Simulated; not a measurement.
## Run report: Zn$_{12}$RuO$_{16}$, single-point calculation (part 1 of 2)

System: Zn$_{12}$RuO$_{16}$ (slab, 29 atoms in the cell).
Method: DFT PBE+D3(BJ), scalar-relativistic, plane waves, PAW, no spin polarisation.

The structure derives from an entry of the Crystallography Open Database. It belongs to a series of runs on one base structure; here: the whole at its places in the relaxed adsorbed structure. Figures and captions count atoms from 1; the log counts them from 0 in places.

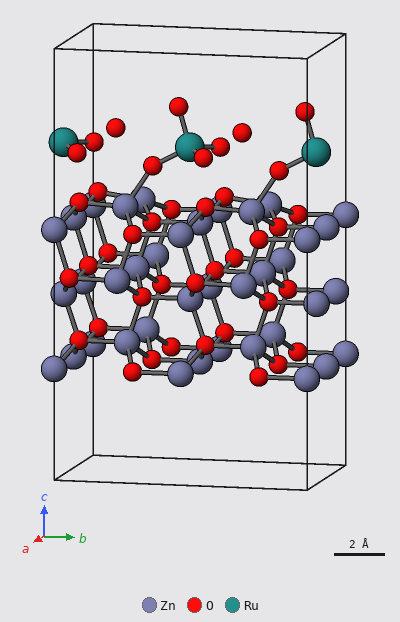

The structure (ball-and-stick view of the 1 × 2 repeat of the cell, with the vacuum cut short, seen slightly off an axis).

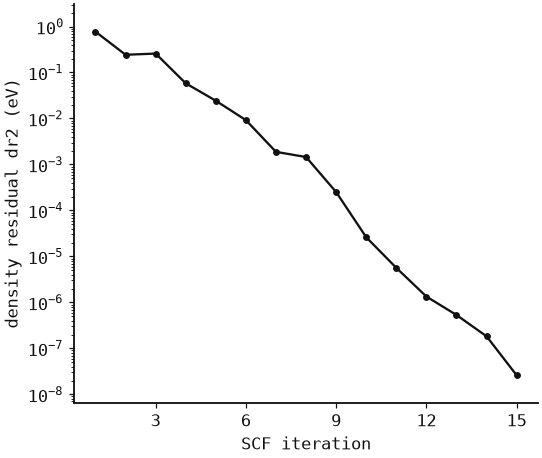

Convergence of the self-consistent field: density residual dr2 against the SCF iteration. The residual falls almost steadily, with no more than small rises.

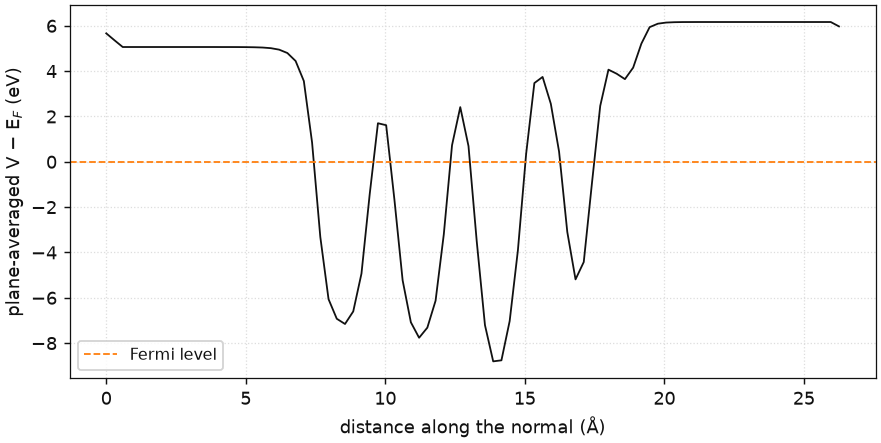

Plane average of the electrostatic potential energy of an electron across the cell, from the Fermi level. The vacuum level lies 6.17 eV above the Fermi level on the upper side and 5.06 eV on the lower.

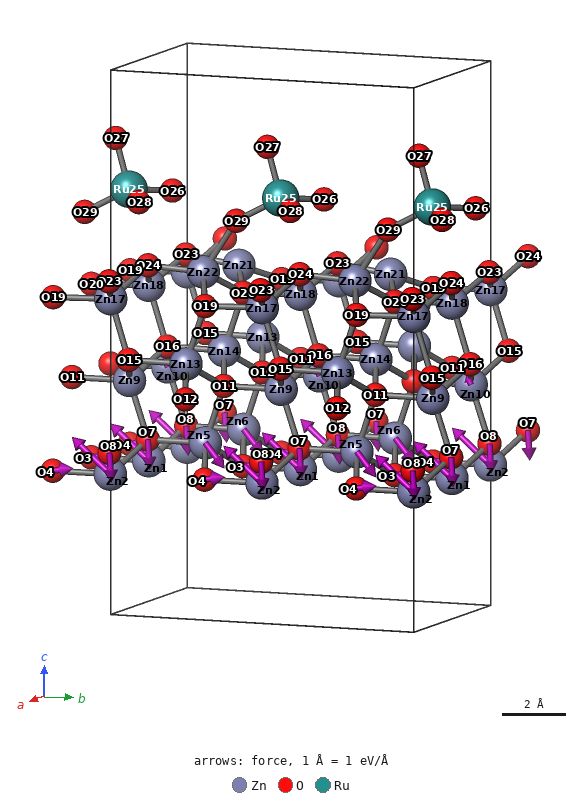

Forces on the atoms as pink arrows (ball-and-stick view of the 1 × 2 repeat of the cell, with the vacuum cut short, seen slightly off an axis; bonded neighbours outside the cell are drawn too; atoms are numbered from 1 in the order of the input); the smallest are left out. The largest act on Zn1, Zn2 (1.76 eV/Å); Zn5 (1.05 eV/Å); Zn6 (1.04 eV/Å); O7 (0.99 eV/Å), among others. The geometry is not a stationary point of this energy.

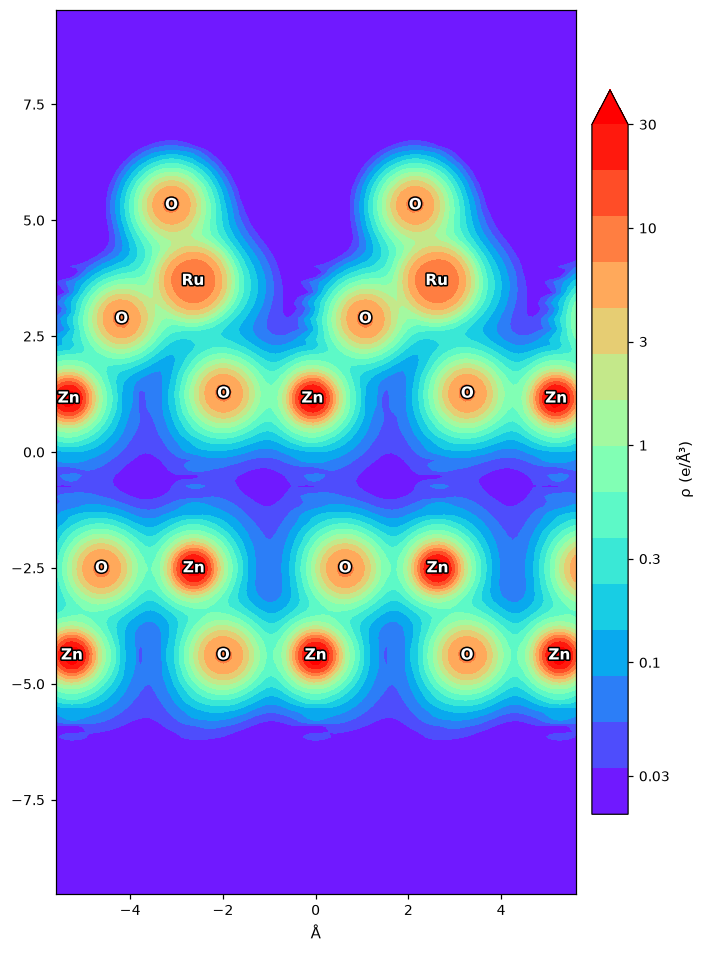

Valence electron density on the (100) plane of the calculation cell, a cut from vacuum to vacuum. The section cuts through Zn, O and Ru sites. Ru–O (1.70 Å): the density is about 2 e/Å³ at the midpoint. Ru–O (1.75 Å): ρ is about 1.7 e/Å³ halfway. Zn–O (1.92 Å): the density is about 0.7 e/Å³ at the midpoint. Zn–O (1.98 Å): ρ at the midpoint is about 0.58 e/Å³. Zn–O (1.99 Å): ρ is about 0.56 e/Å³ halfway. The density dies away to nearly zero in the vacuum. Core electrons are frozen (PAW), so the fields are smoothed inside the atomic spheres.

The input that produced these results follows, with the program's output.

**Input file**
```yaml
crystal:
  lattice:
    - [6.509489454, 0.0, 0.0]
    - [0.0, 5.2564237872, 0.0]
    - [0.0, 0.0, 26.551447105]
  atoms:
    - { symbol: Zn, position: [0.5, 0.9983827816, 0.301301845] }
    - { symbol: Zn, position: [0.0, 0.9983827816, 0.301301845] }
    - { symbol: O, position: [0.5, 0.6195172184, 0.301301845] }
    - { symbol: O, position: [0.0, 0.6195172184, 0.301301845] }
    - { symbol: Zn, position: [0.75, 0.4983827816, 0.336688386] }
    - { symbol: Zn, position: [0.25, 0.4983827816, 0.336688386] }
    - { symbol: O, position: [0.75, 0.1195172184, 0.336688386] }
    - { symbol: O, position: [0.25, 0.1195172184, 0.336688386] }
    - { symbol: Zn, position: [0.75, 0.9983827816, 0.407461468] }
    - { symbol: Zn, position: [0.25, 0.9983827816, 0.407461468] }
    - { symbol: O, position: [0.75, 0.6195172184, 0.407461468] }
    - { symbol: O, position: [0.25, 0.6195172184, 0.407461468] }
    - { symbol: Zn, position: [-0.0010858586, 0.496924598, 0.4411735633] }
    - { symbol: Zn, position: [0.5011024803, 0.4969200821, 0.4411750721] }
    - { symbol: O, position: [-0.0007671345, 0.1186527528, 0.4420485832] }
    - { symbol: O, position: [0.5007746658, 0.1186367863, 0.4420610853] }
    - { symbol: Zn, position: [-0.0008558739, 1.0001078869, 0.515456282] }
    - { symbol: Zn, position: [0.5009360095, 1.0001184723, 0.5154749923] }
    - { symbol: O, position: [-0.0016110585, 0.6210321921, 0.5131616802] }
    - { symbol: O, position: [0.5015926621, 0.6210389574, 0.5131593905] }
    - { symbol: Zn, position: [0.2500100273, 0.4671990024, 0.536544182] }
    - { symbol: Zn, position: [0.7499917512, 0.4851068078, 0.5453482991] }
    - { symbol: O, position: [0.2500091691, 0.1159181151, 0.5460941535] }
    - { symbol: O, position: [0.7501441678, 0.120780886, 0.5493501056] }
    - { symbol: Ru, position: [0.7497256003, -0.0043519374, 0.6408952531] }
    - { symbol: O, position: [0.5321234368, 0.1707261739, 0.6340412942] }
    - { symbol: O, position: [0.7491246295, -0.0930704671, 0.7024548879] }
    - { symbol: O, position: [0.9678843169, 0.1698592944, 0.6342126112] }
    - { symbol: O, position: [0.7498115025, -0.2975110366, 0.6100371443] }
basis:
  ecutwfc: 420
kpoints:
  mp_grid: { grid: [3, 3, 1] }
hamiltonian:
  xc: pbe
  dispersion: d3bj
scf:
  occupations: { method: gaussian, width: 0.05 }
output:
  forces: true
  eigenvalues: true
  write_density: true
  volumetric_format: npy
efield:
  axis: 3
  dipole_correction: true
  ramp_width: 0.04
```

Launch command:
```bash
dft run input.yaml --threads 8 --pin off --max-ram 20480MiB --backend cpu --events-out ev --progress --plain --runs-dir out
```

**Log**
```
Engine: dft, x86_64-unknown-linux-gnu
Pseudopotentials: kind: paw
Pseudopotential: Zn, paw, valence charge 12, recommended cutoff 420 eV (normal), Zn.paw
Pseudopotential: O, paw, valence charge 6, recommended cutoff 420 eV (normal), O.paw
Pseudopotential: Ru, paw, valence charge 16, recommended cutoff 420 eV (normal), Ru.paw
Functional definition: PBE
  parameter kappa = 0.804
  parameter beta = 0.06672455060314922
  exchange = pbe_x(kappa = kappa, mu = beta*pi^2/3)
  correlation = pbe_c(beta = beta)
Crystal: 29 atoms, lattice volume = 908.501 Å³
Basis set: ecut = 420 eV, 17729 PW (Γ), exchange–correlation on 90×72×360 points (8 copies of the dense FFT grid, shifted against one another)
Bands: 157, of which v1, the nominal top of the filled ones, is band 128 counted from 1 (127 counted from 0)
Symmetry: 1 space group operations
Space group: P1 (ITA 1), of the structure as read, at distance tolerance 9.7e-5 Å
k-points: 5 of 9 (time reversal used)
Non-local potential: Zn, projectors of the file, l = 0: 2, l = 1: 2, l = 2: 3, l = 3: 1
Non-local potential: O, projectors of the file, l = 0: 2, l = 1: 2, l = 2: 1
Non-local potential: Ru, projectors of the file, l = 0: 3, l = 1: 2, l = 2: 2, l = 3: 1
PAW form: soft (Blöchl's): semilocal exchange-correlation on the pseudo side does not see the compensation charge
PAW one-centre angular grid: Zn, 590 points (default); XC on 64 Gauss nodes
PAW one-centre angular grid: O, 110 points (default); XC on 64 Gauss nodes
PAW one-centre angular grid: Ru, 590 points (default); XC on 64 Gauss nodes
Initial density: superposition of atomic densities (neutral atoms: chi_scale 0, normalization atom), corrected by the library's trained network
Initial wavefunctions: pseudopotential atomic-orbital guess
Functional: x = pbe(κ = 0.804, μ = 0.2195149727645171), c = pbe(β = 0.06672455060314922)
SCF iter   1: F=—  HF=-54785.178403 eV  |F-HF|=—  |Δ(HF+E_count)|=         —  Δρ=5.40e-3  dr2=7.73e-1  ethr=1.77e-3  p=-0.532 e·Å  D=-1.06e-1 V/Å  ΔV_dip=2.81 eV  dr2_dipole=1.65e-1  V_vac-E_F(+/−)=7.29/4.48 eV  ⟨swp⟩=8.0  Hψ=3686  notcnv=0  defer=56
efield: sawtooth ramp at fractional position 0.9819 (placed from the atoms, in the widest stretch of the axis that holds none; the zero of the levels goes with the place), width 0.0400; the density the first Hamiltonian is built on has a dipole p = -0.532 e·Å; the dipole correction subtracts the counter field D = -1.06e-1 V/Å, which shifts the + side's vacuum level by +2.81 eV against the − side's; the planar-averaged density in the ramp window peaks in size at 8.3e-6 e/Å³
preconditioner: auto → Resta (q_TF=auto, 2.209 Å⁻¹)  ε∞=3.9  [insulator: Δε(μ)=0.747 eV  Ē_g=11.346 eV  σ=0.050 eV  W_gap=1.00  n_scr=152 (ndim 8)  ℏωp=19.4 eV  f_vac=0.586  D(μ)=0.00/eV (n_scr^D=0)  ε∞_Penn≈3.9  vacuum switching on, ρ_ref=9.3e-3 e/Å³]
SCF iter   2: F=—  HF=-54785.003241 eV  |F-HF|=—  |Δ(HF+E_count)|=   1.75e-1  Δρ=4.11e-3  dr2=2.43e-1  ethr=3.02e-4  p=-0.316 e·Å  D=-6.29e-2 V/Å  ΔV_dip=1.67 eV  dr2_dipole=2.83e-2  V_vac-E_F(+/−)=6.54/4.86 eV  ⟨swp⟩=3.0  Hψ=1600  notcnv=0  defer=107
SCF iter   3: F=—  HF=-54784.985431 eV  |F-HF|=—  |Δ(HF+E_count)|=   1.78e-2  Δρ=4.47e-3  dr2=2.58e-1  ethr=9.50e-5  p=-0.219 e·Å  D=-4.36e-2 V/Å  ΔV_dip=1.16 eV  dr2_dipole=7.23e-4  V_vac-E_F(+/−)=6.18/5.02 eV  ⟨swp⟩=2.2  Hψ=1587  notcnv=0  defer=105
SCF iter   4: F=—  HF=-54784.957304 eV  |F-HF|=—  |Δ(HF+E_count)|=   2.81e-2  Δρ=1.99e-3  dr2=5.82e-2  ethr=9.50e-5  p=-0.216 e·Å  D=-4.30e-2 V/Å  ΔV_dip=1.14 eV  dr2_dipole=6.92e-3  V_vac-E_F(+/−)=6.23/5.09 eV  ⟨swp⟩=2.0  Hψ=1321  notcnv=0  defer=105
SCF iter   5: F=—  HF=-54784.957503 eV  |F-HF|=—  |Δ(HF+E_count)|=   1.99e-4  Δρ=1.04e-3  dr2=2.43e-2  ethr=2.27e-5  p=-0.242 e·Å  D=-4.83e-2 V/Å  ΔV_dip=1.28 eV  dr2_dipole=5.23e-3  V_vac-E_F(+/−)=6.27/4.99 eV  ⟨swp⟩=2.0  Hψ=1240  notcnv=0  defer=105
SCF iter   6: F=—  HF=-54784.954532 eV  |F-HF|=—  |Δ(HF+E_count)|=   2.97e-3  Δρ=6.06e-4  dr2=9.21e-3  ethr=9.48e-6  p=-0.228 e·Å  D=-4.53e-2 V/Å  ΔV_dip=1.20 eV  dr2_dipole=2.59e-3  V_vac-E_F(+/−)=6.22/5.02 eV  ⟨swp⟩=2.0  Hψ=725  notcnv=0  defer=105
SCF iter   7: F=—  HF=-54784.953351 eV  |F-HF|=—  |Δ(HF+E_count)|=   1.18e-3  Δρ=3.51e-4  dr2=1.88e-3  ethr=3.60e-6  p=-0.209 e·Å  D=-4.17e-2 V/Å  ΔV_dip=1.11 eV  dr2_dipole=2.32e-4  V_vac-E_F(+/−)=6.17/5.06 eV  ⟨swp⟩=2.0  Hψ=1165  notcnv=0  defer=105
SCF iter   8: F=—  HF=-54784.953426 eV  |F-HF|=—  |Δ(HF+E_count)|=   7.50e-5  Δρ=2.19e-4  dr2=1.45e-3  ethr=7.33e-7  p=-0.214 e·Å  D=-4.26e-2 V/Å  ΔV_dip=1.13 eV  dr2_dipole=6.84e-4  V_vac-E_F(+/−)=6.18/5.05 eV  ⟨swp⟩=2.0  Hψ=751  notcnv=0  defer=105
SCF iter   9: F=—  HF=-54784.953380 eV  |F-HF|=—  |Δ(HF+E_count)|=   4.62e-5  Δρ=1.32e-4  dr2=2.51e-4  ethr=5.66e-7  p=-0.210 e·Å  D=-4.19e-2 V/Å  ΔV_dip=1.11 eV  dr2_dipole=5.77e-5  V_vac-E_F(+/−)=6.17/5.06 eV  ⟨swp⟩=1.0  Hψ=680  notcnv=0  defer=105
SCF iter  10: F=—  HF=-54784.953380 eV  |F-HF|=—  |Δ(HF+E_count)|=   3.44e-7  Δρ=4.40e-5  dr2=2.61e-5  ethr=9.79e-8  p=-0.209 e·Å  D=-4.16e-2 V/Å  ΔV_dip=1.10 eV  dr2_dipole=3.87e-6  V_vac-E_F(+/−)=6.17/5.06 eV  ⟨swp⟩=1.4  Hψ=819  notcnv=0  defer=105
SCF iter  11: F=—  HF=-54784.953513 eV  |F-HF|=—  |Δ(HF+E_count)|=   1.33e-4  Δρ=2.40e-5  dr2=5.64e-6  ethr=1.02e-8  p=-0.209 e·Å  D=-4.16e-2 V/Å  ΔV_dip=1.11 eV  dr2_dipole=1.32e-8  V_vac-E_F(+/−)=6.17/5.06 eV  ⟨swp⟩=2.2  Hψ=1331  notcnv=0  defer=105
SCF iter  12: F=—  HF=-54784.953515 eV  |F-HF|=—  |Δ(HF+E_count)|=   1.95e-6  Δρ=1.09e-5  dr2=1.34e-6  ethr=2.20e-9  p=-0.209 e·Å  D=-4.16e-2 V/Å  ΔV_dip=1.10 eV  dr2_dipole=1.47e-7  V_vac-E_F(+/−)=6.17/5.06 eV  ⟨swp⟩=2.0  Hψ=1235  notcnv=0  defer=105
SCF iter  13: F=—  HF=-54784.953516 eV  |F-HF|=—  |Δ(HF+E_count)|=   4.44e-7  Δρ=6.88e-6  dr2=5.33e-7  ethr=5.23e-10  p=-0.209 e·Å  D=-4.16e-2 V/Å  ΔV_dip=1.10 eV  dr2_dipole=3.37e-8  V_vac-E_F(+/−)=6.17/5.06 eV  ⟨swp⟩=2.0  Hψ=1292  notcnv=0  defer=105
SCF iter  14: F=—  HF=-54784.953516 eV  |F-HF|=—  |Δ(HF+E_count)|=   1.25e-7  Δρ=3.77e-6  dr2=1.83e-7  ethr=2.08e-10  p=-0.209 e·Å  D=-4.16e-2 V/Å  ΔV_dip=1.10 eV  dr2_dipole=6.50e-10  V_vac-E_F(+/−)=6.17/5.06 eV  ⟨swp⟩=2.0  Hψ=1178  notcnv=0  defer=105
SCF iter  15: F=-54784.953516 eV  HF=-54784.953516 eV  |F-HF|=9.66e-9  |Δ(HF+E_count)|=   1.65e-8  Δρ=1.51e-6  dr2=2.60e-8  ethr=3.91e-11  p=-0.209 e·Å  D=-4.16e-2 V/Å  ΔV_dip=1.10 eV  dr2_dipole=4.03e-9  V_vac-E_F(+/−)=6.17/5.06 eV  ⟨swp⟩=18.6  Hψ=4212  notcnv=0
SCF 1 converged in 15 iterations: F = -54784.953516 eV  dr2 = 2.60e-8
  greatest PAW one-centre occupation: 0.997 electrons in one spin orbital (limit 2), on the Ru atom at site 24 (counted from 0), in its partial waves of l = 0
SCF converged after 15 iterations
Free energy (F): -54784.953516 eV
Harris-Foulkes:  -54784.953516 eV  (|F-HF|=9.66e-9)
Internal energy: -54784.951300 eV  (E = F + TS)
E sigma→0 (E₀):  -54784.952408 eV
Entropy (-TS):   -0.002216 eV (-0.076 meV/atom)
Fermi energy:    -0.664959 eV
Dipole field:    D = -0.041536 V/Å  (p = -0.208539 e·Å, saw-weighted, corrected)
Work function:   Φ+ = 6.1670 eV   Φ− = 5.0641 eV
Levels:          The Fermi level and band energies are counted from a zero that moves with the ramp; work functions are not
```

Run time: the PBE+D3(BJ) single point behind this (29 atoms in its input) took 10 s of wall time on 8 threads of Intel Xeon 6975P-C (Granite Rapids), with a peak memory of 3.2 GiB. The host was shared, so the time is rough. The program was a development build.
